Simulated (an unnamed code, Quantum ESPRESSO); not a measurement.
## CdS (Hawleyite): third-order response

Which lines does CdS (Hawleyite) show in Raman and infrared spectra?

Main program and level: Quantum ESPRESSO 8.0 development, patched; DFT LDA, scalar-relativistic, plane waves, PseudoDojo norm-conserving pseudopotentials.

## (1) The starting structure

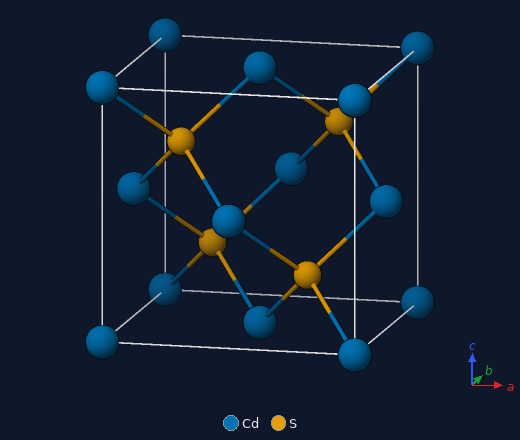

The starting structure, seen slightly off an axis (cadmium blue, sulfur orange). This picture shows the conventional cell, with its axes. Bonds to atoms that aren't drawn are left out. Some periodic images of atoms are drawn too.

As a file:

```cif
data_structure
_symmetry_space_group_name_H-M 'P 1'
_symmetry_Int_Tables_number 1
_cell_length_a 4.1246
_cell_length_b 4.1246
_cell_length_c 4.1246
_cell_angle_alpha 60.000
_cell_angle_beta 60.000
_cell_angle_gamma 60.000
_cell_volume 49.62
loop_
_atom_site_label
_atom_site_type_symbol
_atom_site_fract_x
_atom_site_fract_y
_atom_site_fract_z
_atom_site_occupancy
Cd1 Cd 0.00000 0.00000 0.00000 1
S2 S 0.25000 0.25000 0.25000 1
```

## (2) A first look

A cheap run with smearing and empty bands tells whether the crystal has a gap, which decides between fixed occupations and smearing later on.

Contents of probe.in:

```
&control
   calculation = 'scf'
   prefix = 'x'
   outdir = './tmp'
   pseudo_dir = './pseudo'
   tprnfor = .true.
   tstress = .true.
   verbosity = 'high'
/
&system
   ibrav = 2
   celldm(1) = 11.02277248
   nat = 2
   ntyp = 2
   ecutwfc = 94.0
   occupations = 'smearing'
   smearing = 'gaussian'
   degauss = 0.01
/
&electrons
   conv_thr = 1.0d-07
   mixing_beta = 0.7
   electron_maxstep = 100
/
ATOMIC_SPECIES
 Cd    112.4140  Cd.upf
 S      32.0600  S.upf
ATOMIC_POSITIONS crystal
 Cd     0.000000000   0.000000000   0.000000000
 S      0.250000000   0.250000000   0.250000000
K_POINTS automatic
 6 6 6 0 0 0
```

Started as:

```
$ OMP_NUM_THREADS=1 mpirun -n 8 pw.x -nk 8 -in probe.in > probe.out
```

The runs that follow: relaxing the cell and atoms; self-consistent run for the response; zone-centre response; modes with the sum rule; sum rules set otherwise (asr no); sum rules set otherwise (asr crystal); the LO-TO splitting (1 0 0); A second program; side by side: QE PseudoDojo and the unnamed code, PseudoDojo. Settings of the main run: cutoff 94 Ry, 8×8×8 k-mesh, fixed occupations, response threshold 1.00e-18, field response on, Raman on, q point (0, 0, 0).

Q: Predict the highest optical zone-centre mode.

The largest Raman activity of CdS (Hawleyite) lies at 245 cm⁻¹ and the strongest infrared line at 245 cm⁻¹ (transverse modes). At the LDA level the optical modes of CdS (Hawleyite) at the zone centre (no LO-TO term) lie at 245 cm⁻¹. Along the directions run, the highest mode that the macroscopic field moves lies at 294 cm⁻¹.

| Quantity | Value |
| --- | --- |
| volume per atom | 23.8 Å³ |
| gap on the k-mesh | 0.948 eV |
| highest optical zone-centre mode (no LO-TO term) | 245.2 cm⁻¹ |
| highest mode moved by the LO-TO term (probably not converged in the k mesh) | 293.9 cm⁻¹ |
| mean high-frequency dielectric constant (probably not converged in the k mesh) | 7.41 |
| largest Born charge in size (third of the trace) (probably not converged in the k mesh) | 2.18 e |
| mean static dielectric constant (probably not converged in the k mesh) | 10.7 |
| imaginary optical modes at the zone centre (no q mesh in this session) | none |

Lattice motion raises the mean dielectric constant from 7.415 to 10.65. The Raman intensities rest on static tensors of the transverse modes; green light lies near or above this gap, where resonance changes them. ε∞, the Born charges and what follows from them are probably not converged in the k mesh. The Lyddane-Sachs-Teller relation holds: (ωLO/ωTO)² is 1.44 and ε₀/ε∞ is 1.44. QE PseudoDojo and the unnamed code, PseudoDojo agree to 0.01 cm⁻¹ (0.004 % of the highest mode compared) on all solved modes but the acoustic ones at Γ, without the LO-TO term. The highest LO mode, which hangs on the field response, is 294 against 298 cm⁻¹. The mean ε∞ is 7.415 against 6.627: the first is summed on the ground state's k mesh, while the unnamed code refines the mesh of its field response. These are harmonic frequencies at zero temperature: anharmonic shifts and linewidths and thermal expansion are left out. The relaxation ran at 94 Ry, under the 102 Ry recommended for these files; the stress of so short a basis can leave the cell about one per cent too small. The unnamed code warns that the cutoff lies 8 % under the one recommended for these files; agreement at one cutoff is not convergence. The unnamed code's log warns that force constants on this k mesh are to be taken as unconverged, an error that the frequencies of both programs share. The build is a development version in which the Raman tensors of release 7.5 are mended; dynmat.x leaves out the electro-optic term of LO lines.

Measured cost (LDA, CdS, 2 atoms), on shared hosts:

| program | run | k-mesh | cutoff | hardware | runs | wall time |
| --- | --- | --- | --- | --- | --- | --- |
| unnamed code | DFPT phonons and Raman tensors | 8×8×8 | 1278.9 eV | 8 threads of Arm Neoverse V1 | 1 | 2.2 min |

Each time is that of one step. Some steps read the files of earlier runs, which need not all be listed here.

[Host names and launcher messages were left out of these logs when they were recorded.]

[Logs are printed without paths, hosts, clocks, repeated set-up lines and the standing remarks that a program may print on its own settings, such as how far it seeks lower states.]

[Hosts, paths, dates, database ids (printed as entryN), source tags and the programs' standing remarks are cut or masked in the printed files.]
